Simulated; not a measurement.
# Charge state +1 of V_N in AlN (F-43m), part 2 of 2

Wanted: the geometry of V_N at charge +1 in AlN (F-43m), and the states that it brings. We take a cell of 54 host atoms with 1 N taken out.

Plane-wave PAW DFT, r2SCAN and PBEsol; relaxation and single points of a defect supercell at fixed charge in a uniform background.

So far: Starting point; Relaxing the atoms, r2SCAN.

## 3. Single point on the relaxed structure

Level of this step: plane-wave PAW DFT, r2SCAN; single point of a charged defect supercell on the structure relaxed with r2SCAN; PAW set soft_1.

Defect states can disperse in a cell of this size, so the energy is taken again at a 2×2×2 shifted mesh, on the relaxed structure. This run also reports how far each state near the gap is spread.

The sampling is now a 2×2×2 shifted mesh.

qp1.point/input.yaml

```yaml
crystal:
  checkpoint: "../qp1.relax.run"
  host: checkpoint
total_charge: 1
basis:
  ecutwfc: 500
  xc_grid: 2
hamiltonian:
  xc: r2scan
  pseudopotentials: { kind: paw, paw: { folder: soft_1 } }
kpoints:
  mp_grid: { grid: [2, 2, 2], shift: [0.5, 0.5, 0.5] }
scf:
  occupations: { method: fermi_dirac, width: 0.01 }
  max_iter: 80
output:
  forces: true
  eigenvalues: true
  charged_corrections:
    epsilon: 4.64
    static_epsilon: 8.51
    defect_position: [0.416667, 0.416667, 0.416667]
  eigenstates: { localisation: true }
  populations: true
  band_densities: [{ bands: [v1, v1] }, { bands: [c1, c1] }]
  write_density: true
  write_potential: true
  volumetric_format: npy
checkpoint:
  read: "../qp1.relax.run"
  write: "../qp1.point.run"
  compress: false
  write_wavefunctions: false
  write_every: 100000
```

Run with:

```console
$ dft run input.yaml --threads 4 --pin off --max-ram 7536MiB --backend cpu --events-out ev --progress --plain --runs-dir out
```

Numbers of over 12 decimals in the logs are rounded to 6 here.

What it wrote:

```text
[...]
crystal.checkpoint: the structure is that of <dir>, a `relax` run, at its step 6: its result, under r2scan at a charge of 1 e; 53 atoms read, 0 with a starting moment; crystal.structure_sha256 for this input is
[...]
Crystal: 53 atoms, lattice volume = 563.102 Å³
Basis set: ecut = 500 eV, 14331 PW (Γ), exchange–correlation on 144×144×144 points (8 copies of the dense FFT grid, shifted against one another)
Bands: 158, of which v1, the nominal top of the filled ones, is band 105 counted from 1 (104 counted from 0)
Symmetry: 1 space group operations
[...]
k-points: 4 of 8 (time reversal used)
[...]
SCF iter   7: F=-24687.113135 eV  HF=-24687.113135 eV  |F-HF|=2.19e-8  |Δ(HF+E_count)|=   7.99e-8  Δρ=2.70e-6  dr2=4.10e-8  dr2_τ=5.33e-9  ethr=4.76e-11  ⟨swp⟩=17.8  Hψ=5186  notcnv=0
SCF 1 converged in 7 iterations: F = -24687.113135 eV  dr2 = 4.10e-8
[...]
SCF converged after 7 iterations
Free energy (F): -24687.113135 eV
[...]
Internal energy: -24687.113135 eV  (E = F + TS)
E sigma→0 (E₀):  -24687.113135 eV
Fermi energy:    8.996640 eV
[...]
--- Forces (eV/Å), atoms counted from 1 ---
  atom   1  Al     0.03962383     0.04101984     0.03960088
  atom   2  N     -0.03867211    -0.03745947    -0.03773594
  [... 7 atoms left out ...]
  atom  10  N     -0.01357089    -0.03128045    -0.02954674
  [... 11 atoms left out ...]
  atom  22  N     -0.02792001    -0.01594379    -0.02620502
  [... 3 atoms left out ...]
  atom  26  N     -0.02918265    -0.03030533    -0.01465527
  atom  27  Al     0.04983696     0.05195791     0.04975417
  atom  28  Al    -0.02283331    -0.02572303     0.00394208
  [... 2 atoms left out ...]
  atom  31  N      0.03579717    -0.01851035    -0.04741275
  atom  32  Al    -0.02233670     0.00328019    -0.02661332
  [... 6 atoms left out ...]
  atom  39  N     -0.02407230    -0.04472771     0.03969636
  [... 3 atoms left out ...]
  atom  43  N     -0.02406115     0.03661718    -0.04708721
  atom  44  Al     0.00545377    -0.02228976    -0.02257623
  [... 9 atoms left out ...]
  max |Σ_I F_I| component: 7.27e-3 eV/Å
--- Charged-cell corrections in eV (Makov–Payne, q = +1.000 e, ε = 4.640 of the electrons, 8.510 with the ions) ---
[...]
E_corr1          = +0.542727  (monopole, q²α_M/2εL)
  F Makov-Payne    = n/a  (the rows are of the electrons' constant alone; dft place-levels tells what screens the charge)
[...]
--- Band table (eV) ---
[...]
[... further k-points left out ...]
--- Löwdin populations: 53 sites ---
  site symbol       q [e]
     0     Al      1.8777
     1      N      6.0380
  [... 7 atoms left out ...]
     9      N      6.0318
  [... 11 atoms left out ...]
    21      N      6.0318
  [... 3 atoms left out ...]
    25      N      6.0318
    26     Al      2.0498
    27     Al      2.0567
  [... 2 atoms left out ...]
    30      N      6.0303
    31     Al      2.0567
  [... 6 atoms left out ...]
    38      N      6.0303
  [... 3 atoms left out ...]
    42      N      6.0303
    43     Al      2.0569
  [... 9 atoms left out ...]
  spilling = 0.007936 (of n_electrons = 210.000000)
--- Band densities, each state counted as filled ---
  window                                       electrons  max residual (eV)  cut levels
  bands: [v1, v1]                               2.000000             1.8e-9           0
  bands: [c1, c1]                               2.000000             3.1e-4           0
```

The job ended after 50 s (4 threads of Intel Xeon Platinum 8259CL at 2.50GHz (Skylake/Cascade Lake), shared host; peak memory 2.5 GiB).

In the SCF lines HF is the Harris–Foulkes energy and dr2 the Hartree energy of the density residual, in eV; the loop may stop once dr2 is under the threshold and the program's other checks hold. Hψ counts applications of the Hamiltonian.

Under r2SCAN at a 2×2×2 shifted mesh the largest force component on this structure is 0.08 eV/Å.

From eigenstates.tsv, first k-point; energies on the run's zero. The participation number counts the atoms that a state is spread over, of 53; bands count from 0.

| spin | band | energy (eV) | occupation | participation | largest share on | share |
| --- | --- | --- | --- | --- | --- | --- |
| both | 99 | 6.190 | 2.00 | 31.1 | N6 | 0.04 |
| both | 100 | 6.259 | 2.00 | 30.8 | N49 | 0.06 |
| both | 101 | 6.259 | 2.00 | 30.8 | N18 | 0.06 |
| both | 102 | 6.492 | 2.00 | 26.7 | N51 | 0.06 |
| both | 103 | 6.493 | 2.00 | 26.7 | N6 | 0.06 |
| both | 104 | 6.901 | 2.00 | 12.0 | Al28 | 0.14 |
| both | 105 | 10.999 | 0.00 | 15.0 | Al27 | 0.18 |
| both | 106 | 11.470 | 0.00 | 13.0 | Al28 | 0.16 |
| both | 107 | 11.472 | 0.00 | 13.0 | Al44 | 0.18 |
| both | 108 | 11.731 | 0.00 | 47.3 | Al32 | 0.04 |
| both | 109 | 11.732 | 0.00 | 47.3 | Al44 | 0.04 |

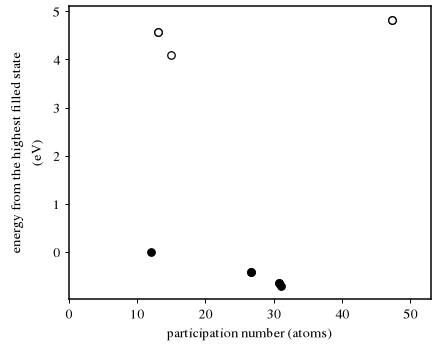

States next to the filling edge at the first k-point: energy against spread. Filled marks are occupied, open marks empty.

Under r2SCAN at the first k-point of a 2×2×2 shifted mesh, the highest filled state is spread over 12 of 53 atoms, and the lowest empty one, 4.10 eV above it, is spread over 15 of 53 atoms.

Löwdin populations of the atoms near the centre, and their excess over far atoms of the same element, which can also hold differences between inequivalent host sites (the log counts sites from 0):

```csv
atom,distance from the centre (Å),electrons,excess
Al44,1.96,2.057,0.177
Al32,1.96,2.057,0.177
Al28,1.96,2.057,0.177
Al27,1.96,2.050,0.170
N26,3.08,6.032,-0.008
N10,3.08,6.032,-0.008
N22,3.08,6.032,-0.008
N43,3.08,6.030,-0.009
```

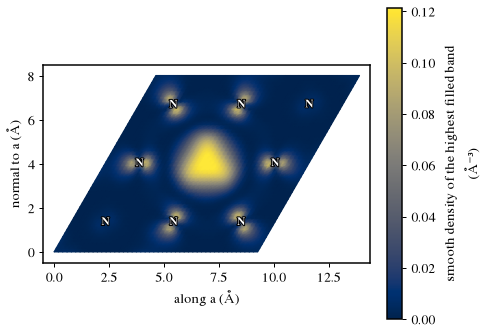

Smooth density of the highest filled band in the ac plane at fractional y = 0.417, through the centre, with atoms of N within 0.45 Å of it.

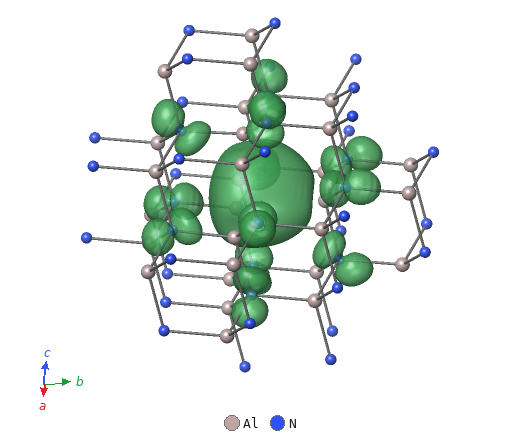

Surface of smooth density of the highest filled band = 0.013 Å⁻³, which holds about 70 % of the integral of its size. Atoms within 5.5 Å of the centre are drawn.

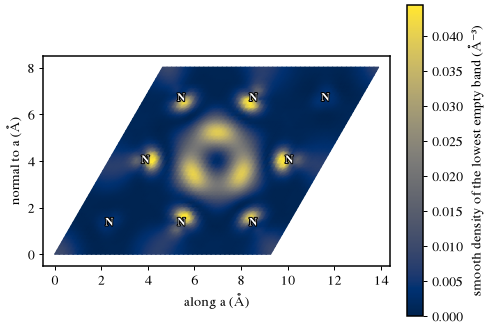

Smooth density of the lowest empty band in the ac plane at fractional y = 0.417, through the centre, with atoms of N within 0.45 Å of it.

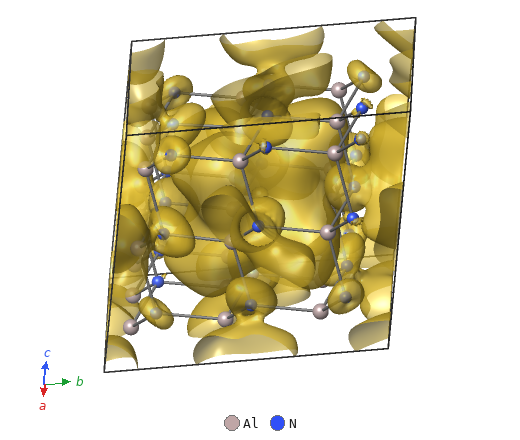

Surface of smooth density of the lowest empty band = 0.004 Å⁻³, which holds about 70 % of the integral of its size.

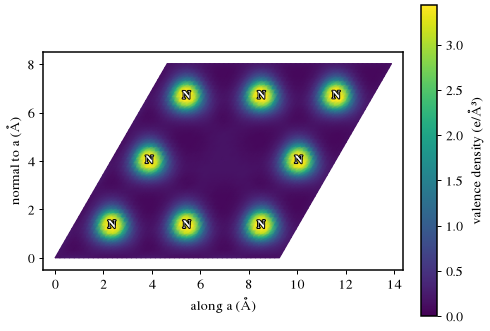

Valence density in the ac plane at fractional y = 0.417, through the centre, with atoms of N within 0.45 Å of it. It is the smooth field of the valence electrons, not physical close to the nuclei.

## 4. Single point on the relaxed structure, PBEsol

PBEsol on the same structure is run to see how far the result rests on the functional, though not on the errors that semilocal functionals share. This run also reports how far each state near the gap is spread.

qp1.pbesol/input.yaml, as its differences from qp1.point/input.yaml of step 3:

```diff
@@ -5,7 +5,7 @@
 basis:
-  ecutwfc: 500
+  ecutwfc: 420
   xc_grid: 2
 hamiltonian:
-  xc: r2scan
-  pseudopotentials: { kind: paw, paw: { folder: soft_1 } }
+  xc: pbesol
+  pseudopotentials: { kind: paw, paw: { folder: soft_1 }, xc_functional: pbe }
 kpoints:
@@ -28,5 +28,5 @@
   volumetric_format: npy
+  elf: true
 checkpoint:
-  read: "../qp1.relax.run"
-  write: "../qp1.point.run"
+  write: "../qp1.pbesol.run"
   compress: false
```

What it wrote:

```text
[...]
Crystal: 53 atoms, lattice volume = 563.102 Å³
Basis set: ecut = 420 eV, 10969 PW (Γ), exchange–correlation on 128×128×128 points (8 copies of the dense FFT grid, shifted against one another)
Bands: 158, of which v1, the nominal top of the filled ones, is band 105 counted from 1 (104 counted from 0)
Symmetry: 1 space group operations
[...]
k-points: 4 of 8 (time reversal used)
[...]
SCF iter   1: F=—  HF=-24124.406348 eV  |F-HF|=—  |Δ(HF+E_count)|=         —  Δρ=1.34e-1  dr2=1.26e2  ethr=3.10e-3  ⟨swp⟩=5.8  Hψ=2515  notcnv=0  defer=100
[...]
SCF iter   9: F=-24085.808817 eV  HF=-24085.808817 eV  |F-HF|=5.65e-9  |Δ(HF+E_count)|=   1.90e-7  Δρ=3.02e-6  dr2=4.17e-8  ethr=4.76e-11  ⟨swp⟩=20.0  Hψ=5931  notcnv=0
SCF 1 converged in 9 iterations: F = -24085.808817 eV  dr2 = 4.17e-8
[...]
SCF converged after 9 iterations
Free energy (F): -24085.808817 eV
[...]
[... 9 atoms left out ...]
  max |Σ_I F_I| component: 1.32e-5 eV/Å
[...]
E_corr1          = +0.542727  (monopole, q²α_M/2εL)
[...]
--- Band table (eV) ---
[...]
[... further k-points left out ...]
--- Löwdin populations: 53 sites ---
  site symbol       q [e]
     0     Al      1.9519
     1      N      5.9677
  [... 7 atoms left out ...]
     9      N      5.9623
  [... 11 atoms left out ...]
    21      N      5.9623
  [... 3 atoms left out ...]
    25      N      5.9623
    26     Al      2.1096
    27     Al      2.1161
  [... 2 atoms left out ...]
    30      N      5.9608
    31     Al      2.1161
  [... 6 atoms left out ...]
    38      N      5.9608
  [... 3 atoms left out ...]
    42      N      5.9608
    43     Al      2.1163
  [... 9 atoms left out ...]
  spilling = 0.007310 (of n_electrons = 210.000000)
--- Band densities, each state counted as filled ---
  window                                       electrons  max residual (eV)  cut levels
  bands: [v1, v1]                               2.000000             1.4e-9           0
  bands: [c1, c1]                               2.000000             1.2e-4           0
[key lines of the parts left out:]
Fermi energy:    8.816846 eV
```

Wall time 28 s (4 threads); peak memory 1.9 GiB; 1.7 min of CPU time.

Under PBEsol at a 2×2×2 shifted mesh the largest force component on this structure is 0.12 eV/Å, so it isn't at rest in these settings.

Under PBEsol at the first k-point of a 2×2×2 shifted mesh, the highest filled state is spread over 13 of 53 atoms, and the lowest empty one, 3.58 eV above it, is spread over 18 of 53 atoms.

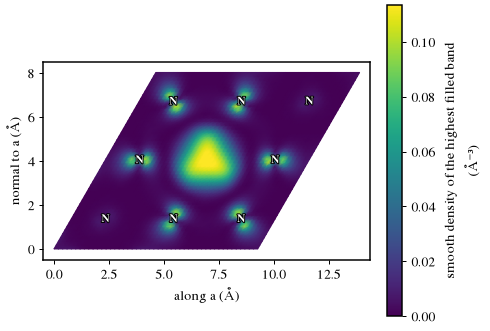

Smooth density of the highest filled band in the ac plane at fractional y = 0.417, through the centre, with atoms of N within 0.45 Å of it.

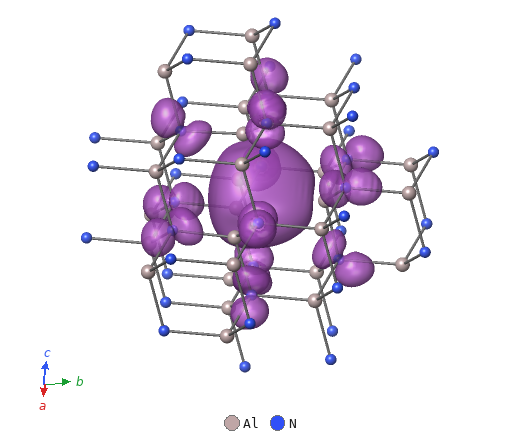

Surface of smooth density of the highest filled band = 0.012 Å⁻³, which holds about 70 % of the integral of its size. Atoms within 5.5 Å of the centre are drawn.

From the caveats of place-levels on the r2SCAN run of this state at a 2×2×2 shifted mesh, each cut to its opening words:

- charge +1: it parts from the run at its places by a charge that spreads by about 1.8 Å along one vector (1.3 Å or more is wide), by its potential at epsilon 4.64, taken [...]
- charge +1: its alignment with the host at atomic sites is doubtful: the mean over the far sites moves by -0.1513 eV from their farther parts to their nearer, more than [...]

## 5. Summary of results

```json
{"charge": "+1", "total moment": "none, the run has no spin polarisation", "energy gained in the first finished relaxation of this state as set up": "1.64 eV, from the randomly displaced start", "largest displacement from the ideal sites (r2SCAN)": "0.07 Å", "atoms nearest to the centre (r2SCAN)": "Al 1.96, Al 1.96, Al 1.96, Al 1.96, N 3.08, N 3.08, N 3.08, N 3.08, N 3.08, N 3.08, N 3.08, N 3.08, N 3.08, N 3.09 Å", "highest filled state at the first k-point (r2SCAN, 2×2×2 shifted mesh)": "spread over 12 of 53 atoms", "lowest empty state at the first k-point (r2SCAN, 2×2×2 shifted mesh)": "4.10 eV above it, spread over 15 of 53 atoms", "highest filled state at the first k-point (PBEsol, 2×2×2 shifted mesh)": "spread over 13 of 53 atoms", "lowest empty state at the first k-point (PBEsol, 2×2×2 shifted mesh)": "3.58 eV above it, spread over 18 of 53 atoms"}
```

**Reading.** At charge +1 the cell relaxes by 1.64 eV from its start (a figure that depends in part on that start) in its first finished relaxation; after the last one (r2SCAN) atoms stand up to 0.07 Å from the ideal sites; at the first k-point (r2SCAN, 2×2×2 shifted mesh) the highest filled state is spread over 12 of 53 atoms and the lowest empty one lies 4.10 eV above it. place-levels (r2SCAN) holds charge +1 at 0 μB, and puts (+2/+1) at 0.39 eV and (+1/0) at 3.59 eV above the valence top, with a gap of 3.92 eV. The energy fell by 1.645 eV from the randomly displaced start; against the sites as typed, Al27 ends farthest off, by 0.07 Å, once the mean shift is taken out. Against a neutral run at the same places, place-levels reads the difference in charge as wide (1.78 Å where it is widest against the cell, wide from 1.31 Å); the carrier so read can be that of either run. What this leaves open (r2SCAN results): r2SCAN makes the gap too small and tends to spread out bound carriers.

[Logs are printed without paths, hosts, clocks, repeated set-up lines and the standing remarks that a program may print on its own settings, such as how far it seeks lower states.]

[Hosts, paths, dates, database ids (printed as entryN), source tags and the programs' standing remarks are cut or masked in the printed files.]

[A defect's name tells the site on which it was built; relaxed atoms can leave that site.]

[For some hosts the program warned that the k-mesh of the response run may be too coarse for force constants and the static dielectric constant; such warnings are not shown here.]
